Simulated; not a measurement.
**W15S32 (charge −2): single-point calculation (part 1 of 2)**

System: W15S32 (defect cell, 47 atoms in the cell, total charge −2).
Method: DFT PBE, scalar-relativistic, plane waves, PAW, spin-polarised.

The structure derives from a Materials Project entry.

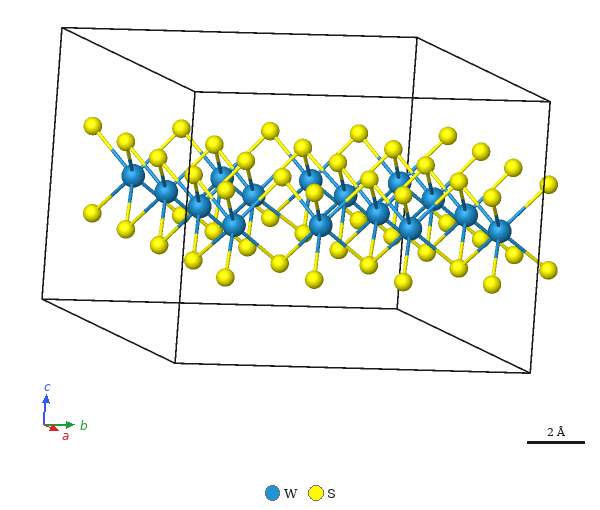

**Figure 1.** The structure (ball-and-stick view of the cell of the calculation, with the vacuum cut short, seen slightly off an axis; bonded neighbours outside the cell are drawn too). An atom can appear more than once, as a periodic image.

### Results in brief

| quantity | value |
| --- | --- |
| outcome | converged |
| electrons treated | 404 |
| free energy | −184669.4947 eV |
| Fermi energy | 2.046 eV |
| gap on the k-point mesh | 0.25 eV |
| net moment of the cell | 2.00 μB |
| integrated absolute moment | 2.19 μB |
| largest force (length of the vector) | 0.541 eV/Å |
| hardware | 4 threads of Arm Neoverse V2, 24 GiB of memory available, shared host |
| wall time | 3.6 min (CPU time 14 min) |
| peak memory | 3.6 GiB |

Warnings of the run: the state was not tested for a lower one. The cell is charged and computed with a neutralising background, so its energy and pressure depend on the cell and aren't those of a real crystal. So coarse a mesh can miss the band edges, so the true gap of this method can be much smaller, or zero. Spin–orbit coupling is left out, which matters for W. The k-point mesh is coarse for a cell of this size, so the results may not be converged.

### Input file
```yaml
crystal:
  lattice:
    - [6.367032, 11.028024, 0.0]
    - [12.734065, 0.0, 0.0]
    - [1.591758, 2.757006, -16.950578]
  atoms:
    - { symbol: W, position: [0.9190875097, 0.4119244346, 0.0025809525] }
    - { symbol: W, position: [0.9203748954, 0.1679913103, -0.0022905634] }
    - { symbol: W, position: [0.1663171095, 0.916529474, 7.81392e-05] }
    - { symbol: W, position: [0.4157118439, 0.9180791871, 7.40567e-05] }
    - { symbol: W, position: [0.6666485939, 0.9165827753, -1.15275e-05] }
    - { symbol: W, position: [0.9159850164, 0.9176288743, -4.068e-06] }
    - { symbol: W, position: [0.4172555479, 0.6700963887, 0.0024840546] }
    - { symbol: W, position: [0.6622150937, 0.670167688, -0.0022179757] }
    - { symbol: W, position: [0.9159465529, 0.6661474397, 0.0001002585] }
    - { symbol: W, position: [0.1663042033, 0.4168678909, 5.7588e-05] }
    - { symbol: W, position: [0.4185795672, 0.4118196809, -0.0025148989] }
    - { symbol: W, position: [0.1677311782, 0.1659956039, 8.5279e-05] }
    - { symbol: W, position: [0.4157683504, 0.165994256, -3.46832e-05] }
    - { symbol: W, position: [0.6612115452, 0.1679217056, 0.0021545629] }
    - { symbol: W, position: [0.1675408412, 0.6660922996, 4.10949e-05] }
    - { symbol: S, position: [0.8072287785, 0.5827282958, 0.0915537952] }
    - { symbol: S, position: [0.0601316157, 0.5833530478, 0.0926158979] }
    - { symbol: S, position: [0.0637843315, 0.3319199245, 0.0930299733] }
    - { symbol: S, position: [0.3097766939, 0.0834020814, 0.0934200853] }
    - { symbol: S, position: [0.5585098716, 0.0808958388, 0.0928555644] }
    - { symbol: S, position: [0.8094502377, 0.0869943395, 0.0913397845] }
    - { symbol: S, position: [0.060410205, 0.0836596471, 0.092860916] }
    - { symbol: S, position: [0.5589514959, 0.8340695792, 0.0928376396] }
    - { symbol: S, position: [0.8100094975, 0.8332599151, 0.0925674057] }
    - { symbol: S, position: [0.0598282523, 0.8333595571, 0.0926021265] }
    - { symbol: S, position: [0.3140942886, 0.5802082474, 0.0913836365] }
    - { symbol: S, position: [0.5534439956, 0.5889904073, 0.0926782246], spin: 0.2 }
    - { symbol: S, position: [0.310400432, 0.3324295927, 0.0927210831] }
    - { symbol: S, position: [0.5613470747, 0.3269394642, 0.0921097091], spin: 0.2 }
    - { symbol: S, position: [0.8152310112, 0.3344292504, 0.0925683454], spin: 0.2 }
    - { symbol: S, position: [0.3073414078, 0.8373091349, 0.0930166382] }
    - { symbol: S, position: [0.6072399537, 0.5887680379, 0.9077196451], spin: 0.2 }
    - { symbol: S, position: [0.8551699304, 0.5803728295, 0.9087800999] }
    - { symbol: S, position: [0.8611964031, 0.3270082727, 0.9078410278], spin: 0.2 }
    - { symbol: S, position: [0.1102447854, 0.0807872013, 0.90715958] }
    - { symbol: S, position: [0.3563579304, 0.0833393763, 0.9066641988] }
    - { symbol: S, position: [0.60536932, 0.0835954367, 0.9071302758] }
    - { symbol: S, position: [0.8532004487, 0.0868474243, 0.9085106366] }
    - { symbol: S, position: [0.3566285946, 0.8338814082, 0.9073243184] }
    - { symbol: S, position: [0.6048558841, 0.8372500022, 0.9071340616] }
    - { symbol: S, position: [0.8563585164, 0.8333188466, 0.907472602] }
    - { symbol: S, position: [0.106106763, 0.5833562483, 0.907511632] }
    - { symbol: S, position: [0.3597282407, 0.5826950021, 0.90864029] }
    - { symbol: S, position: [0.1066603782, 0.3324657516, 0.9073603246] }
    - { symbol: S, position: [0.3537412346, 0.3319318651, 0.9070434882] }
    - { symbol: S, position: [0.5997564782, 0.3342871294, 0.9072486972], spin: 0.2 }
    - { symbol: S, position: [0.1064250168, 0.8330867055, 0.9075016512] }
magnetization:
  spin_polarized: true
total_charge: -2
basis:
  ecutwfc: 420
  fft_grid_basis: typed
kpoints:
  mp_grid: { grid: [1, 1, 1] }
hamiltonian:
  xc: pbe
  pseudopotentials: { kind: paw }
scf:
  occupations: { method: gaussian, width: 0.05 }
output:
  forces: true
  stress: false
  eigenvalues: true
  bader: true
  write_density: true
  volumetric_format: npy
  populations: true
```

Launched with:
```bash
dft run input.yaml --threads 4 --pin off --max-ram 10240MiB --backend cpu --events-out ev --progress --plain --runs-dir out
```

### Log
```
Engine: dft, aarch64-unknown-linux-gnu
Pseudopotentials: kind: paw
Pseudopotential: W, paw, valence charge 14, recommended cutoff 420 eV (normal), W.paw
Pseudopotential: S, paw, valence charge 6, recommended cutoff 420 eV (normal), S.paw
Functional definition: PBE
  parameter kappa = 0.804
  parameter beta = 0.06672455060314922
  exchange = pbe_x(kappa = kappa, mu = beta*pi^2/3)
  correlation = pbe_c(beta = beta)
Crystal: 47 atoms, lattice volume = 2380.396 Å³
Basis set: ecut = 420 eV, 46563 PW (Γ), exchange–correlation on 180×180×240 points (8 copies of the dense FFT grid, shifted against one another)
Bands: 250, of which v1, the nominal top of the filled ones, is band 202 counted from 1 (201 counted from 0)
Symmetry: 1 space group operations
Space group: P1 (ITA 1), of the structure as read, at distance tolerance 1.3e-4 Å
Magnetic group: BNS 1.1 (UNI 1), of the structure as read, at distance tolerance 1.3e-4 Å
k-points: 1
Non-local potential: W, projectors of the file, l = 0: 3, l = 1: 2, l = 2: 2, l = 3: 1
Non-local potential: S, projectors of the file, l = 0: 2, l = 1: 2, l = 2: 2
PAW form: soft (Blöchl's): semilocal exchange-correlation on the pseudo side does not see the compensation charge
PAW one-centre angular grid: W, 590 points (default); XC on 64 Gauss nodes
PAW one-centre angular grid: S, 110 points (default); XC on 64 Gauss nodes
Initial density: superposition of atomic densities (neutral atoms scaled as one to the charged cell's electrons: chi_scale 0, normalization atom)
Starting moments: Σ|m| = 1.2 μB on 6 of 47 sites
Initial wavefunctions: pseudopotential atomic-orbital guess
Functional: x = pbe(κ = 0.804, μ = 0.2195149727645171), c = pbe(β = 0.06672455060314922)
SCF iter   1: F=—  HF=-184671.771518 eV  |F-HF|=—  |Δ(HF+E_count)|=         —  Δρ=1.70e-2 (↑1.64e-2 ↓1.70e-2)  dr2=3.91e1  dr2_m=2.66e-2  M=0.627 μB ∫|m|=0.646 μB  β_m=0.30  ethr=3.10e-3  ⟨swp⟩=7.0  Hψ=2173  notcnv=0  defer=52
Mixer restart at iter 1: flushing history
preconditioner: auto → LDOS  [metal: Δε(μ)=0.028 eV  Ē_g=8.697 eV  σ=0.050 eV  W_gap=0.31  n_scr=330 (ndim 8)  ℏωp=12.8 eV  f_vac=0.598  D(μ)=41.60/eV (n_scr^D=238)]
spin=Collinear: LDOS preconditioning applied to the charge; magnetization (m = ρ↑ − ρ↓) channel mixes plain (no charge-response kernel on spin).
SCF iter   2: F=—  HF=-184669.118518 eV  |F-HF|=—  |Δ(HF+E_count)|=    2.65e0  Δρ=1.03e-2 (↑9.71e-3 ↓1.03e-2)  dr2=1.12e1  dr2_m=1.60e-2  M=0.885 μB ∫|m|=0.904 μB  β_m=0.42  ethr=3.10e-3  ⟨swp⟩=3.0  Hψ=799  notcnv=0  defer=82
SCF iter   3: F=—  HF=-184669.551526 eV  |F-HF|=—  |Δ(HF+E_count)|=   4.33e-1  Δρ=5.56e-3 (↑4.71e-3 ↓5.56e-3)  dr2=2.71e0  dr2_m=1.46e-2  M=1.426 μB ∫|m|=1.452 μB  β_m=0.53  ethr=2.77e-3  ⟨swp⟩=2.5  Hψ=663  notcnv=0  defer=82
SCF iter   4: F=—  HF=-184669.575039 eV  |F-HF|=—  |Δ(HF+E_count)|=   2.35e-2  Δρ=3.37e-3 (↑2.27e-3 ↓3.37e-3)  dr2=1.38e0  dr2_m=1.28e-2  M=1.897 μB ∫|m|=1.969 μB  β_m=0.60  ethr=6.72e-4  ⟨swp⟩=3.5  Hψ=731  notcnv=0  defer=81
SCF iter   5: F=—  HF=-184669.533814 eV  |F-HF|=—  |Δ(HF+E_count)|=   4.12e-2  Δρ=1.61e-3 (↑1.47e-3 ↓1.61e-3)  dr2=4.84e-1  dr2_m=1.49e-3  M=1.995 μB ∫|m|=2.125 μB  β_m=0.54  ethr=3.41e-4  ⟨swp⟩=3.0  Hψ=714  notcnv=0  defer=81
SCF iter   6: F=—  HF=-184669.548927 eV  |F-HF|=—  |Δ(HF+E_count)|=   1.51e-2  Δρ=1.37e-3 (↑1.34e-3 ↓1.37e-3)  dr2=5.75e-1  dr2_m=3.86e-4  M=1.998 μB ∫|m|=2.147 μB  β_m=0.41  ethr=1.20e-4  ⟨swp⟩=5.0  Hψ=794  notcnv=0  defer=80
SCF iter   7: F=—  HF=-184669.497849 eV  |F-HF|=—  |Δ(HF+E_count)|=   5.11e-2  Δρ=5.66e-4 (↑4.45e-4 ↓5.66e-4)  dr2=1.10e-1  dr2_m=2.54e-4  M=1.998 μB ∫|m|=2.152 μB  β_m=0.35  ethr=1.20e-4  ⟨swp⟩=3.5  Hψ=703  notcnv=0  defer=79
SCF iter   8: F=—  HF=-184669.493915 eV  |F-HF|=—  |Δ(HF+E_count)|=   3.93e-3  Δρ=2.97e-4 (↑2.32e-4 ↓2.97e-4)  dr2=1.52e-2  dr2_m=1.24e-4  M=1.998 μB ∫|m|=2.162 μB  β_m=0.33  ethr=2.73e-5  ⟨swp⟩=2.0  Hψ=626  notcnv=0  defer=79
SCF iter   9: F=—  HF=-184669.494243 eV  |F-HF|=—  |Δ(HF+E_count)|=   3.28e-4  Δρ=1.72e-4 (↑1.50e-4 ↓1.72e-4)  dr2=4.03e-3  dr2_m=5.50e-5  M=1.999 μB ∫|m|=2.171 μB  β_m=0.30  ethr=3.77e-6  ⟨swp⟩=2.0  Hψ=754  notcnv=0  defer=79
SCF iter  10: F=—  HF=-184669.494405 eV  |F-HF|=—  |Δ(HF+E_count)|=   1.62e-4  Δρ=8.28e-5 (↑8.28e-5 ↓8.05e-5)  dr2=5.63e-4  dr2_m=2.69e-5  M=1.999 μB ∫|m|=2.175 μB  β_m=0.33  ethr=9.96e-7  ⟨swp⟩=2.0  Hψ=645  notcnv=0  defer=79
SCF iter  11: F=—  HF=-184669.494724 eV  |F-HF|=—  |Δ(HF+E_count)|=   3.18e-4  Δρ=7.54e-5 (↑7.54e-5 ↓5.72e-5)  dr2=1.45e-3  dr2_m=1.91e-5  M=1.999 μB ∫|m|=2.178 μB  β_m=0.25  ethr=1.39e-7  ⟨swp⟩=2.0  Hψ=715  notcnv=0  defer=79  recentre
SCF iter  12: F=—  HF=-184669.494650 eV  |F-HF|=—  |Δ(HF+E_count)|=   7.36e-5  Δρ=4.48e-5 (↑4.48e-5 ↓4.27e-5)  dr2=2.58e-4  dr2_m=1.21e-5  M=1.999 μB ∫|m|=2.179 μB  β_m=0.22  ethr=1.39e-7  ⟨swp⟩=2.0  Hψ=680  notcnv=0  defer=79
SCF iter  13: F=—  HF=-184669.494702 eV  |F-HF|=—  |Δ(HF+E_count)|=   5.23e-5  Δρ=2.25e-5 (↑2.05e-5 ↓2.25e-5)  dr2=2.96e-5  dr2_m=4.96e-6  M=1.999 μB ∫|m|=2.181 μB  β_m=0.22  ethr=6.39e-8  ⟨swp⟩=2.0  Hψ=620  notcnv=0  defer=79
SCF iter  14: F=—  HF=-184669.494715 eV  |F-HF|=—  |Δ(HF+E_count)|=   1.28e-5  Δρ=1.63e-5 (↑1.63e-5 ↓1.39e-5)  dr2=7.52e-6  dr2_m=2.72e-6  M=1.999 μB ∫|m|=2.183 μB  β_m=0.28  ethr=7.32e-9  ⟨swp⟩=2.0  Hψ=734  notcnv=0  defer=79
SCF iter  15: F=—  HF=-184669.494726 eV  |F-HF|=—  |Δ(HF+E_count)|=   1.11e-5  Δρ=1.02e-5 (↑1.02e-5 ↓8.37e-6)  dr2=6.61e-6  dr2_m=1.20e-6  M=1.999 μB ∫|m|=2.184 μB  β_m=0.25  ethr=1.86e-9  ⟨swp⟩=2.0  Hψ=743  notcnv=0  defer=79
SCF iter  16: F=—  HF=-184669.494729 eV  |F-HF|=—  |Δ(HF+E_count)|=   3.20e-6  Δρ=6.30e-6 (↑5.32e-6 ↓6.30e-6)  dr2=6.62e-7  dr2_m=6.05e-7  M=1.999 μB ∫|m|=2.185 μB  β_m=0.30  ethr=1.64e-9  ⟨swp⟩=2.0  Hψ=674  notcnv=0  defer=79
SCF iter  17: F=—  HF=-184669.494730 eV  |F-HF|=—  |Δ(HF+E_count)|=   7.21e-7  Δρ=4.35e-6 (↑3.61e-6 ↓4.35e-6)  dr2=2.82e-7  dr2_m=2.96e-7  M=1.999 μB ∫|m|=2.185 μB  β_m=0.48  ethr=1.64e-10  ⟨swp⟩=2.0  Hψ=786  notcnv=0  defer=79
SCF iter  18: F=—  HF=-184669.494731 eV  |F-HF|=—  |Δ(HF+E_count)|=   5.73e-7  Δρ=3.57e-6 (↑3.57e-6 ↓3.04e-6)  dr2=2.95e-6  dr2_m=1.34e-7  M=1.999 μB ∫|m|=2.186 μB  β_m=0.37  ethr=6.99e-11  ⟨swp⟩=3.5  Hψ=1149  notcnv=0  defer=79  recentre
SCF iter  19: F=—  HF=-184669.494731 eV  |F-HF|=—  |Δ(HF+E_count)|=   7.91e-8  Δρ=1.33e-6 (↑1.20e-6 ↓1.33e-6)  dr2=1.94e-7  dr2_m=2.32e-8  M=1.999 μB ∫|m|=2.186 μB  β_m=0.35  ethr=6.99e-11  ⟨swp⟩=2.5  Hψ=778  notcnv=0  defer=79
SCF iter  20: F=—  HF=-184669.494731 eV  |F-HF|=—  |Δ(HF+E_count)|=   4.12e-8  Δρ=9.61e-7 (↑9.08e-7 ↓9.61e-7)  dr2=1.64e-7  dr2_m=9.74e-9  M=1.999 μB ∫|m|=2.186 μB  β_m=0.29  ethr=4.81e-11  ⟨swp⟩=2.0  Hψ=683  notcnv=0  defer=79
SCF iter  21: F=—  HF=-184669.494731 eV  |F-HF|=—  |Δ(HF+E_count)|=   3.46e-9  Δρ=5.97e-7 (↑5.97e-7 ↓5.39e-7)  dr2=2.08e-8  dr2_m=4.20e-9  M=1.999 μB ∫|m|=2.186 μB  β_m=0.29  ethr=4.06e-11  ⟨swp⟩=2.0  Hψ=606  notcnv=0  defer=79
SCF iter  22: F=—  HF=-184669.494731 eV  |F-HF|=—  |Δ(HF+E_count)|=  6.69e-10  Δρ=4.77e-7 (↑4.77e-7 ↓3.81e-7)  dr2=2.75e-8  dr2_m=2.14e-9  M=1.999 μB ∫|m|=2.186 μB  β_m=0.25  ethr=5.15e-12  ⟨swp⟩=2.0  Hψ=717  notcnv=0  defer=79
SCF iter  23: F=—  HF=-184669.494731 eV  |F-HF|=—  |Δ(HF+E_count)|=   2.30e-9  Δρ=2.97e-7 (↑2.97e-7 ↓2.88e-7)  dr2=4.28e-9  dr2_m=1.06e-9  M=1.999 μB ∫|m|=2.186 μB  β_m=0.28  ethr=5.15e-12  ⟨swp⟩=13.0  Hψ=2208  notcnv=0
SCF iter  24: F=-184669.494731 eV  HF=-184669.494731 eV  |F-HF|=8.44e-10  |Δ(HF+E_count)|=   2.42e-9  Δρ=1.90e-7 (↑1.90e-7 ↓1.64e-7)  dr2=2.14e-9  dr2_m=3.66e-10  M=1.999 μB ∫|m|=2.186 μB  ethr=1.06e-12  ⟨swp⟩=5.0  Hψ=1122  notcnv=0
SCF 1 converged in 24 iterations: F = -184669.494731 eV  dr2 = 2.14e-9
  greatest PAW one-centre occupation: 1.000 electrons in one spin orbital (limit 2), on the W atom at site 7 (counted from 0), in its partial waves of l = 0
```

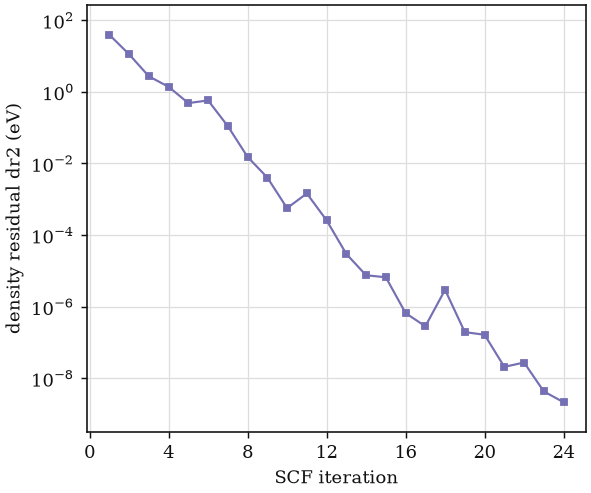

**Figure 2.** Convergence of the self-consistent field: density residual dr2 against the SCF iteration. The residual falls unevenly and jumps up by a factor of two or more 2 times on the way down.

```
SCF converged after 24 iterations
Magnetization: 1.9991 μB (202.9995 up, 201.0005 down)
Absolute magnetization: 2.1886 μB (∫|ρ↑−ρ↓|, with the PAW one-centre terms)
Spin contamination: 0.0059 ħ² per cell (⟨S²⟩ above its minimum at these occupations)
Per-site moments (μB) at R_I (Å): [(0.11645859095849885, 0.9582311861276932), (0.11676655434470855, 0.9582537740300969), (0.0025858399640227366, 0.9902837619456186), (0.012015999129657206, 0.9957906593804946), (0.002516454340124822, 0.9902329126022729), (-0.0030866178969334327, 0.9980675469111008), (0.11762648909994274, 0.9587670866528297), (0.11811170816146391, 0.9586987118731443), (-0.0031018787713392045, 0.9979684657134499), (0.0026446096937413907, 0.9904181958192673), (0.11689029103279604, 0.9585551376934275), (0.01216660976854029, 0.995932830301088), (0.01208373837315139, 0.9958174202331154), (0.11798550612599308, 0.9586540697268003), (-0.0031009976210140265, 0.9978874498684142), (0.00832543805665857, 0.9956067684982797), (0.0029877136620271205, 0.9962034454960813), (0.004497698744146333, 0.9897508643326949), (-0.0004024068969318307, 0.9957906593804946), (0.004475323034189003, 0.9899656260374566), (0.008434776058951255, 0.9955969953418646), (0.0023594033867918762, 0.9971252882857184), (0.002350615262916433, 0.9969559246778977), (0.0030691774311085132, 0.996367410100511), (0.0029795601438721443, 0.9961944749292145), (0.008330248831353023, 0.9953916505123536), (0.05362286055493884, 0.9587670866528297), (0.0023176953115699563, 0.9969431132811679), (0.0554300803948918, 0.9586540697268003), (0.05578031777997169, 0.9582311861276932), (0.004452572865551111, 0.9897900124670974), (0.05443153491634414, 0.9586987118731443), (0.008399826414710983, 0.995408142840768), (0.056333809468513074, 0.9582537740300969), (0.004492429428121252, 0.9899272731933486), (-0.00040536486288056655, 0.9958174202331154), (0.0023745294501770946, 0.9971487314600003), (0.008383515785581169, 0.9959301664733698), (0.002333132216561931, 0.9970280407116999), (0.004469899413664717, 0.9898349667832553), (0.0030495960325701435, 0.9963415022773875), (0.0029498022699169326, 0.9961579039730033), (0.008298201693504247, 0.9953207286222032), (0.0023426520564368137, 0.9969226408652248), (0.004461470710960237, 0.9898273731206624), (0.054175909262664655, 0.9585551376934275), (0.003035457044432628, 0.9962646146763134)]
Free energy (F): -184669.494731 eV
Harris-Foulkes:  -184669.494731 eV  (|F-HF|=8.44e-10)
Internal energy: -184669.494610 eV  (E = F + TS)
E sigma→0 (E₀):  -184669.494670 eV
Entropy (-TS):   -0.000120 eV (-0.003 meV/atom)
Fermi energy:    2.045618 eV
```
